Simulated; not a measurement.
GdRh₃Si₂: single-point calculation

The run: single-point calculation of GdRh₃Si₂ (6 atoms in the cell). Method and program: DFT PBE, scalar-relativistic, plane waves, PAW, spin-polarised.

The structure derives from a Materials Project entry. Figures and captions count atoms from 1; the log counts them from 0 in places.

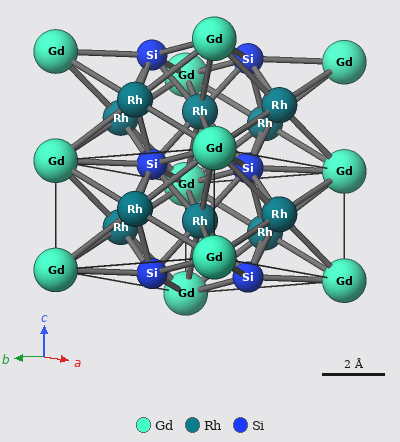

Figure 1. The input geometry (ball-and-stick view of the cell of the calculation, repeated 1 × 1 × 2, seen at an oblique angle). An atom can appear more than once, as a periodic image.

Input
```yaml
crystal:
  lattice:
    - [5.53130962, 0.0, 0.0]
    - [-2.76565481, 4.79025464, 0.0]
    - [0.0, 0.0, 3.66105624]
  atoms:
    - { symbol: Gd, position: [0.0, 0.0, 0.0], spin: 7.0 }
    - { symbol: Rh, position: [0.5, 0.0, 0.5] }
    - { symbol: Rh, position: [0.0, 0.5, 0.5] }
    - { symbol: Rh, position: [0.5, 0.5, 0.5] }
    - { symbol: Si, position: [0.6666666667, 0.3333333333, 0.0] }
    - { symbol: Si, position: [0.3333333333, 0.6666666667, 0.0] }
basis:
  ecutwfc: 420
kpoints:
  mp_grid: { grid: [6, 6, 6] }
hamiltonian:
  xc: pbe
scf:
  occupations: { method: gaussian, width: 0.1 }
  lower_state_search: "off"
output:
  forces: true
  stress: true
  eigenvalues: true
  populations: true
  hubbard: { sites: [{ species: Gd, l: f }] }
magnetization:
  spin_polarized: true
```

Run as:
```bash
dft run input.yaml --threads 8 --pin off --max-ram 14336MiB --backend cpu --events-out ev --progress --plain --runs-dir out
```

The program's output
```
Gd: projections on atomic orbitals take those of the free atom [Kr 4d10] 4f7 5s2 5p6 5d1 6s2, of charge +0.00 (hamiltonian.pseudopotentials.projection_atoms); the dataset's partial waves leave at most 2.5e-4 of an orbital's norm unspanned inside its sphere
Engine: dft, x86_64-unknown-linux-gnu
Pseudopotentials: kind: paw
Pseudopotential: Gd, paw, valence charge 18, recommended cutoff 420 eV (normal), Gd.paw
Pseudopotential: Rh, paw, valence charge 17, recommended cutoff 420 eV (normal), Rh.paw
Pseudopotential: Si, paw, valence charge 4, recommended cutoff 420 eV (normal), Si.paw
Functional definition: PBE
  parameter kappa = 0.804
  parameter beta = 0.06672455060314922
  exchange = pbe_x(kappa = kappa, mu = beta*pi^2/3)
  correlation = pbe_c(beta = beta)
Crystal: 6 atoms, lattice volume = 97.005 Å³
Basis set: ecut = 420 eV, 1885 PW (Γ), exchange–correlation on 80×80×50 points (8 copies of the dense FFT grid, shifted against one another)
Bands: 51, of which v1, the nominal top of the filled ones, is band 39 counted from 1 (38 counted from 0)
Symmetry: 24 space group operations
Space group: P6/mmm (ITA 191), of the structure as read, at distance tolerance 4.6e-5 Å
Magnetic group: BNS 191.233 (UNI 1463), of the structure as read, at distance tolerance 4.6e-5 Å
k-points: 28 of 216
Non-local potential: Gd, projectors of the file, l = 0: 3, l = 1: 2, l = 2: 2, l = 3: 3
Non-local potential: Rh, projectors of the file, l = 0: 3, l = 1: 2, l = 2: 2, l = 3: 1
Non-local potential: Si, projectors of the file, l = 0: 2, l = 1: 2, l = 2: 2
PAW form: soft (Blöchl's): semilocal exchange-correlation on the pseudo side does not see the compensation charge
PAW one-centre angular grid: Gd, 590 points (default); XC on 64 Gauss nodes
PAW one-centre angular grid: Rh, 590 points (default); XC on 64 Gauss nodes
PAW one-centre angular grid: Si, 110 points (default); XC on 64 Gauss nodes
Initial density: superposition of atomic densities (chi_scale 0.1, normalization cell, long waves kept (reshape's long-wave potential 0.00 eV rms))
Starting moments: Σ|m| = 7 μB on 1 of 6 sites
Initial wavefunctions: pseudopotential atomic-orbital guess
Functional: x = pbe(κ = 0.804, μ = 0.2195149727645171), c = pbe(β = 0.06672455060314922)
SCF iter   1: F=—  HF=-29836.096342 eV  |F-HF|=—  |Δ(HF+E_count)|=         —  Δρ=4.91e-1 (↑2.11e-1 ↓4.91e-1)  dr2=6.67e2  dr2_m=2.57e1  M=0.528 μB ∫|m|=1.012 μB  β_m=0.02  ethr=3.10e-3  ⟨swp⟩=6.3  Hψ=10481  notcnv=0  defer=6
Mixer restart at iter 1: flushing history
preconditioner: auto → Kerker (q_TF=auto, 2.625 Å⁻¹)  [metal: Δε(μ)=0.008 eV  Ē_g=8.337 eV  σ=0.100 eV  W_gap=0.05  n_scr=32 (ndim 8)  ℏωp=26.9 eV  f_vac=0.000  D(μ)=6.13/eV (n_scr^D=56)]
spin=Collinear: Kerker preconditioning applied to the charge; magnetization (m = ρ↑ − ρ↓) channel mixes plain (no charge-response kernel on spin).
SCF iter   2: F=—  HF=-29823.156290 eV  |F-HF|=—  |Δ(HF+E_count)|=    1.29e1  Δρ=2.30e-1 (↑1.78e-1 ↓2.30e-1)  dr2=2.46e2  dr2_m=3.21e0  M=3.398 μB ∫|m|=3.702 μB  β_m=0.05  ethr=3.10e-3  ⟨swp⟩=2.6  Hψ=5221  notcnv=0  defer=237
Mixer restart at iter 2: flushing history
SCF iter   3: F=—  HF=-29820.199005 eV  |F-HF|=—  |Δ(HF+E_count)|=    2.96e0  Δρ=1.86e-1 (↑1.38e-1 ↓1.86e-1)  dr2=2.28e1  dr2_m=1.97e1  M=7.218 μB ∫|m|=7.740 μB  β_m=0.13  ethr=3.10e-3  ⟨swp⟩=3.2  Hψ=5039  notcnv=0  defer=198
Mixer restart at iter 3: flushing history
SCF iter   4: F=—  HF=-29819.313700 eV  |F-HF|=—  |Δ(HF+E_count)|=   8.85e-1  Δρ=1.64e-1 (↑1.23e-1 ↓1.64e-1)  dr2=1.92e1  dr2_m=1.52e1  M=7.127 μB ∫|m|=7.656 μB  β_m=0.22  ethr=3.10e-3  ⟨swp⟩=1.9  Hψ=3626  notcnv=0  defer=201
Mixer restart at iter 4: flushing history
SCF iter   5: F=—  HF=-29818.029470 eV  |F-HF|=—  |Δ(HF+E_count)|=    1.28e0  Δρ=1.32e-1 (↑9.93e-2 ↓1.32e-1)  dr2=1.44e1  dr2_m=9.56e0  M=7.026 μB ∫|m|=7.541 μB  β_m=0.39  ethr=3.10e-3  ⟨swp⟩=2.2  Hψ=4345  notcnv=0  defer=201
Mixer restart at iter 5: flushing history
SCF iter   6: F=—  HF=-29816.304562 eV  |F-HF|=—  |Δ(HF+E_count)|=    1.72e0  Δρ=8.67e-2 (↑6.55e-2 ↓8.67e-2)  dr2=8.17e0  dr2_m=3.77e0  M=6.880 μB ∫|m|=7.338 μB  β_m=0.81  ethr=3.10e-3  ⟨swp⟩=2.1  Hψ=5050  notcnv=0  defer=214
Mixer restart at iter 6: flushing history
SCF iter   7: F=—  HF=-29814.788988 eV  |F-HF|=—  |Δ(HF+E_count)|=    1.52e0  Δρ=3.26e-2 (↑2.20e-2 ↓3.26e-2)  dr2=1.83e0  dr2_m=2.81e-1  M=6.856 μB ∫|m|=7.169 μB  β_m=0.30  ethr=3.10e-3  ⟨swp⟩=2.3  Hψ=5053  notcnv=0  defer=185
Mixer restart at iter 7: flushing history
spin-set hold released at iteration 7 (site moments contracting): the magnetisation degrees of freedom join the quasi-Newton model from the next iteration; the mixer history was flushed
SCF iter   8: F=—  HF=-29816.621038 eV  |F-HF|=—  |Δ(HF+E_count)|=    1.83e0  Δρ=2.59e-2 (↑1.39e-2 ↓2.59e-2)  dr2=3.59e-1  dr2_m=2.37e-1  M=6.971 μB ∫|m|=7.221 μB  β_m=0.65  ethr=2.37e-3  ⟨swp⟩=2.1  Hψ=4633  notcnv=0  defer=194
SCF iter   9: F=—  HF=-29818.809577 eV  |F-HF|=—  |Δ(HF+E_count)|=    2.19e0  Δρ=3.80e-2 (↑1.65e-2 ↓3.80e-2)  dr2=3.28e0  dr2_m=2.51e-1  M=6.623 μB ∫|m|=6.857 μB  β_m=0.52  ethr=4.66e-4  ⟨swp⟩=3.0  Hψ=6251  notcnv=0  defer=219
SCF iter  10: F=—  HF=-29818.677646 eV  |F-HF|=—  |Δ(HF+E_count)|=   1.32e-1  Δρ=1.33e-2 (↑5.87e-3 ↓1.33e-2)  dr2=4.12e-1  dr2_m=1.46e-2  M=7.070 μB ∫|m|=7.271 μB  β_m=0.42  ethr=4.66e-4  ⟨swp⟩=3.4  Hψ=5367  notcnv=0  defer=213
SCF iter  11: F=—  HF=-29818.590995 eV  |F-HF|=—  |Δ(HF+E_count)|=   8.67e-2  Δρ=9.02e-3 (↑2.58e-3 ↓9.02e-3)  dr2=1.56e-1  dr2_m=1.09e-2  M=7.056 μB ∫|m|=7.253 μB  β_m=0.66  ethr=4.66e-4  ⟨swp⟩=2.3  Hψ=4224  notcnv=0  defer=212
SCF iter  12: F=—  HF=-29818.558238 eV  |F-HF|=—  |Δ(HF+E_count)|=   3.28e-2  Δρ=1.89e-3 (↑1.01e-3 ↓1.89e-3)  dr2=1.36e-2  dr2_m=2.38e-4  M=7.032 μB ∫|m|=7.217 μB  β_m=0.71  ethr=2.03e-4  ⟨swp⟩=2.1  Hψ=4349  notcnv=0  defer=212
SCF iter  13: F=—  HF=-29818.556267 eV  |F-HF|=—  |Δ(HF+E_count)|=   1.97e-3  Δρ=6.30e-4 (↑3.06e-4 ↓6.30e-4)  dr2=3.70e-4  dr2_m=1.00e-4  M=7.016 μB ∫|m|=7.193 μB  β_m=0.85  ethr=1.77e-5  ⟨swp⟩=2.0  Hψ=3457  notcnv=0  defer=210
SCF iter  14: F=—  HF=-29818.556603 eV  |F-HF|=—  |Δ(HF+E_count)|=   3.36e-4  Δρ=3.25e-4 (↑8.39e-5 ↓3.25e-4)  dr2=1.43e-4  dr2_m=1.82e-5  M=7.014 μB ∫|m|=7.185 μB  β_m=0.92  ethr=4.81e-7  ⟨swp⟩=2.1  Hψ=4127  notcnv=0  defer=210
SCF iter  15: F=—  HF=-29818.556592 eV  |F-HF|=—  |Δ(HF+E_count)|=   1.16e-5  Δρ=1.60e-4 (↑3.52e-5 ↓1.60e-4)  dr2=3.76e-5  dr2_m=5.59e-6  M=7.014 μB ∫|m|=7.184 μB  β_m=0.96  ethr=1.86e-7  ⟨swp⟩=1.1  Hψ=2659  notcnv=0  defer=210
SCF iter  16: F=—  HF=-29818.556595 eV  |F-HF|=—  |Δ(HF+E_count)|=   2.74e-6  Δρ=6.48e-5 (↑6.76e-6 ↓6.48e-5)  dr2=4.89e-6  dr2_m=9.71e-7  M=7.015 μB ∫|m|=7.185 μB  β_m=0.98  ethr=4.88e-8  ⟨swp⟩=1.5  Hψ=2816  notcnv=0  defer=210
SCF iter  17: F=—  HF=-29818.556594 eV  |F-HF|=—  |Δ(HF+E_count)|=   5.62e-7  Δρ=2.82e-5 (↑2.99e-6 ↓2.82e-5)  dr2=9.90e-7  dr2_m=1.78e-7  M=7.015 μB ∫|m|=7.185 μB  β_m=0.84  ethr=6.35e-9  ⟨swp⟩=2.0  Hψ=4003  notcnv=0  defer=210
SCF iter  18: F=-29818.556594 eV  HF=-29818.556594 eV  |F-HF|=3.45e-8  |Δ(HF+E_count)|=   1.68e-7  Δρ=4.91e-6 (↑7.96e-7 ↓4.91e-6)  dr2=3.18e-8  dr2_m=5.57e-9  M=7.015 μB ∫|m|=7.185 μB  ethr=1.30e-10  ⟨swp⟩=10.5  Hψ=12753  notcnv=0
SCF 1 converged in 18 iterations: F = -29818.556594 eV  dr2 = 3.18e-8
  greatest PAW one-centre occupation: 1.000 electrons in one spin orbital (limit 2), on the Rh atom at site 3 (counted from 0), in its partial waves of l = 0
```

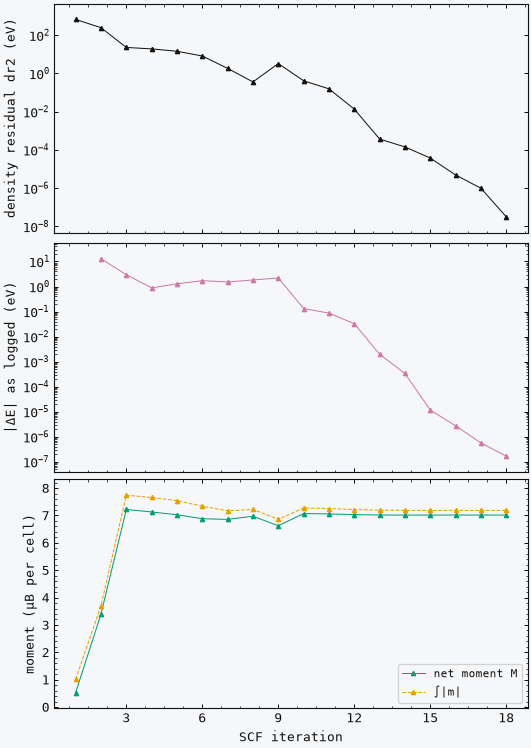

Figure 2. Convergence of the self-consistent field: density residual dr2, size of the energy change and magnetic moment against the SCF iteration. The residual comes down, with one marked jump up, by a factor of about 9, at step 9. The net moment goes from 0.5 to 7.0 μB per cell.

```
SCF converged after 18 iterations
Magnetization: 7.0152 μB (42.0076 up, 34.9924 down)
Absolute magnetization: 7.1842 μB (∫|ρ↑−ρ↓|, with the PAW one-centre terms)
Spin contamination: 0.0924 ħ² per cell (⟨S²⟩ above its minimum at these occupations)
Per-site moments (μB) at R_I (Å): [(6.968660963735037, 1.3173200269786216), (-0.01994564531457066, 1.001997118127477), (-0.01994564531457099, 1.0019971181274767), (-0.019945645314571478, 1.0019971181274772), (-0.005813847039755452, 1.0019971181274767), (-0.005813847039755158, 1.001997118127477)]
Free energy (F): -29818.556594 eV
Harris-Foulkes:  -29818.556594 eV  (|F-HF|=3.45e-8)
Internal energy: -29818.542896 eV  (E = F + TS)
E sigma→0 (E₀):  -29818.549745 eV
Entropy (-TS):   -0.013698 eV (-2.283 meV/atom)
Fermi energy:    16.832409 eV
--- Per-component energies (eV) ---
  E_band       = -398.787467
  E_kinetic    = 2215.702698
  E_local      = -8179.543842  (includes V_loc(G=0)·N_el)
  E_nonlocal   = 1404.148715
  E_hartree    = 3138.122063
  E_xc         = -1015.188115
  E_vxc        = -1190.004024  (∫ρ·V_xc dr)
  E_paw        = -18237.627673  (= ΣΔE_a)
  E_vpaw       = -925.343183  (= ΣTr[D̂ρ^β])
  E_aug_tail   = 0.002697  (compensation charges beyond the density's cutoff)
  E_ewald      = -9144.159438
  E_smearing   = -0.013698  (= −TS)
  E_closure    = -0.000000  (closes the sum)
  Σ components = -29818.556594   (vs F -29818.556594, Δ=0.00e0)
--- Forces (eV/Å), atoms counted from 1 ---
  atom   1  Gd     0.00000000     0.00000000     0.00000000
  atom   2  Rh    -0.00000000    -0.00000000     0.00000000
  atom   3  Rh     0.00000000     0.00000000     0.00000000
  atom   4  Rh    -0.00000000     0.00000000     0.00000000
  atom   5  Si    -0.00000000    -0.00000000     0.00000000
  atom   6  Si    -0.00000000     0.00000000     0.00000000
  max |Σ_I F_I| component: 5.55e-17 eV/Å
--- Stress (GPa, compression-positive) ---
        1.112893       0.000000       0.000000
       -0.000000       1.112893       0.000000
        0.000000       0.000000       1.622990
  P = ⅓ Tr σ = 1.2829 GPa (12.829 kbar)
--- Band table (eV; the first three rows and the last of 56) ---
  k-point 0 ↑: bands = ["-61.7155", "-61.6745", "-61.6745", "-30.0169", "-29.6986", "-29.6986", "-29.6958", "-29.6463", "-29.6463", "-29.4160", "-29.4160", "-29.3149", "-28.2495", "-5.6687", "-5.6687", "-5.5275", "5.7581", "10.0738", "10.7530", "10.7530", "10.8420", "11.3016", "12.2529", "12.2529", "12.2930", "12.3248", "12.3323", "12.3323", "12.3725", "12.3798", "12.8843", "12.8843", "13.4164", "13.4164", "15.2343", "15.2343", "15.4938", "15.4938", "15.6658", "15.8504", "15.8504", "16.5413", "17.3301", "18.0199", "18.4665", "18.4665", "21.0958", "21.0958", "22.5767", "22.5767", "22.6240"]
  k-point 1 ↑: bands = ["-61.7154", "-61.6744", "-61.6744", "-30.0161", "-29.7006", "-29.6984", "-29.6984", "-29.6496", "-29.6496", "-29.4157", "-29.4157", "-29.3147", "-28.2449", "-5.6619", "-5.6619", "-5.6101", "6.1046", "9.1198", "11.1215", "11.1215", "11.1316", "12.0471", "12.2601", "12.2601", "12.2747", "12.3201", "12.3203", "12.3203", "12.4532", "12.6108", "12.9758", "12.9758", "13.0182", "13.0182", "15.1337", "15.1337", "15.5275", "15.5275", "15.5873", "15.6760", "16.2423", "16.2423", "17.3324", "17.9870", "17.9870", "18.7397", "20.5780", "20.5780", "22.0591", "22.2960", "22.3712"]
  k-point 2 ↑: bands = ["-61.7151", "-61.6742", "-61.6742", "-30.0145", "-29.7101", "-29.6980", "-29.6980", "-29.6564", "-29.6564", "-29.4152", "-29.4152", "-29.3143", "-28.2357", "-5.7709", "-5.6484", "-5.6484", "7.0561", "8.3162", "10.3600", "11.9971", "11.9971", "12.2430", "12.2516", "12.2516", "12.3102", "12.3344", "12.4011", "12.4011", "12.4977", "12.4977", "13.0974", "13.2141", "13.2141", "13.8000", "14.6530", "14.9724", "14.9724", "15.4383", "15.5693", "15.5693", "16.4300", "16.4300", "16.6341", "16.6341", "17.3369", "20.2411", "20.3051", "20.9386", "20.9386", "21.7956", "21.8950"]
  k-point 27 ↓: bands = ["-61.7103", "-61.7103", "-61.6899", "-29.8603", "-29.8603", "-29.6976", "-29.6976", "-29.6743", "-29.6708", "-29.4789", "-29.4012", "-29.4012", "-25.1634", "-3.6483", "-3.4251", "-3.4251", "8.2232", "8.2232", "11.1946", "11.1946", "11.6197", "12.8828", "12.8828", "13.2723", "13.5787", "13.5787", "13.5921", "14.7232", "14.7232", "14.9244", "14.9244", "14.9886", "15.1182", "15.1182", "15.5722", "15.8133", "16.9741", "17.4683", "17.4777", "17.5070", "17.5070", "17.5598", "17.5598", "17.6558", "20.0099", "20.0099", "20.5719", "20.5719", "21.7366", "22.2254", "22.3424"]
--- Löwdin populations: 6 sites ---
  site symbol       q [e]    m [muB]
     0     Gd     17.6822     7.0962
     1     Rh     16.9033    -0.0185
     2     Rh     16.9033    -0.0185
     3     Rh     16.9033    -0.0185
     4     Si      4.0567    -0.0172
     5     Si      4.0567    -0.0172
  spilling = 0.006423 (of n_electrons = 77.000000)
--- Occupation matrices: 1 shell (Löwdin-built; ε = 2.00e-2, provisional) ---
  Gd0 f_4F: site group D6h (6/mmm)
  Gd0 f_4F up     Tr n = 6.9955  λ = 0.999 0.999 0.999 0.999 0.999 1.000 1.000  [7× z3 0.14 E1u(0.29)]
  Gd0 f_4F dn     Tr n = 0.1439  λ = 0.012 0.012 0.012 0.013 0.026 0.035 0.035  [7× z3 0.14 E1u(0.29)]
  Tr n, λ and their labels are of the run-group-symmetrised matrices; stabiliser: 24 of 48 elements of G0×{1,Θ} (closed), max defect 5.6e-15 at τ = 4.2e-3
```

File populations.tsv
```
# site	symbol	l	j	q_up	q_dn
# orbitals = lowdin
# n_electrons = 77.000000
# spilling = 0.006423
# projection_atom_Gd: [Kr 4d10] 4f7 5s2 5p6 5d1 6s2
0	Gd	0_5S	-	0.983753	0.986406
0	Gd	0_6S	-	0.290750	0.262973
0	Gd	1_5P	-	2.991936	2.986116
0	Gd	2_5D	-	1.127276	0.913611
0	Gd	3_4F	-	6.995509	0.143868
1	Rh	0_4S	-	0.990156	0.990091
1	Rh	0_5S	-	0.280922	0.277141
1	Rh	1_4P	-	2.992842	2.992583
1	Rh	2_4D	-	4.178442	4.201080
2	Rh	0_4S	-	0.990156	0.990091
2	Rh	0_5S	-	0.280922	0.277141
2	Rh	1_4P	-	2.992842	2.992583
2	Rh	2_4D	-	4.178442	4.201080
3	Rh	0_4S	-	0.990156	0.990091
3	Rh	0_5S	-	0.280922	0.277141
3	Rh	1_4P	-	2.992842	2.992583
3	Rh	2_4D	-	4.178442	4.201080
4	Si	0_3S	-	0.631502	0.632627
4	Si	1_3P	-	1.388251	1.404350
5	Si	0_3S	-	0.631502	0.632627
5	Si	1_3P	-	1.388251	1.404350
```

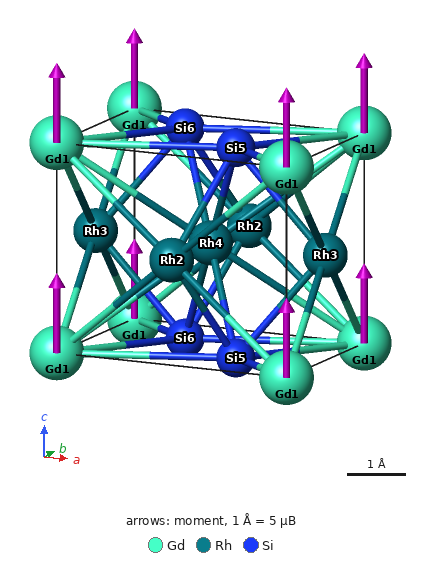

Figure 3. Magnetic moments of the sites as pink arrows (ball-and-stick view of the cell of the calculation, seen slightly off an axis; atoms are numbered from 1 in the order of the input); small moments hardly show. The run is collinear, so the axis drawn is arbitrary. Site moments: Gd1 (6.97 μB). They are counted near the atoms and needn't add up to the moment of the cell.

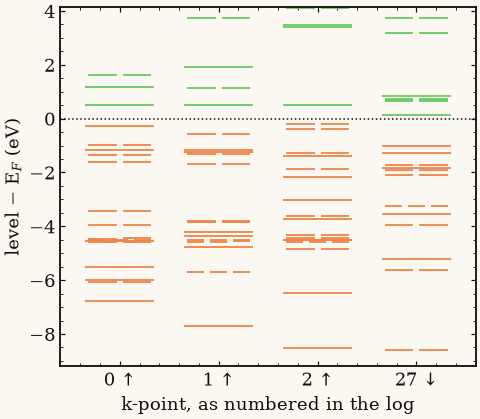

Figure 4. Kohn–Sham levels near the Fermi level (dotted) at the few k-points that the log prints; levels within 0.02 eV of each other stand side by side. The system is metallic on the full mesh.

Results in brief

| quantity | value |
| --- | --- |
| outcome | converged |
| space group (tolerance 0.01 Å) | P6/mmm (191) |
| electrons treated | 77 |
| free energy | −29818.5566 eV |
| Fermi energy | 16.832 eV |
| gap on the k-point mesh | none (metallic) |
| net moment of the cell | 7.02 μB |
| integrated absolute moment | 7.18 μB |
| pressure | 1.28 GPa |
| largest force (length of the vector) | under 0.001 eV/Å |
| hardware | 8 threads of Intel Xeon (Granite Rapids), 32 GiB of memory available, shared host |
| wall time | 2.3 s (CPU time 15 s) |
| peak memory | 0.74 GiB |

Notes

The electronic state found may not be the lowest one.
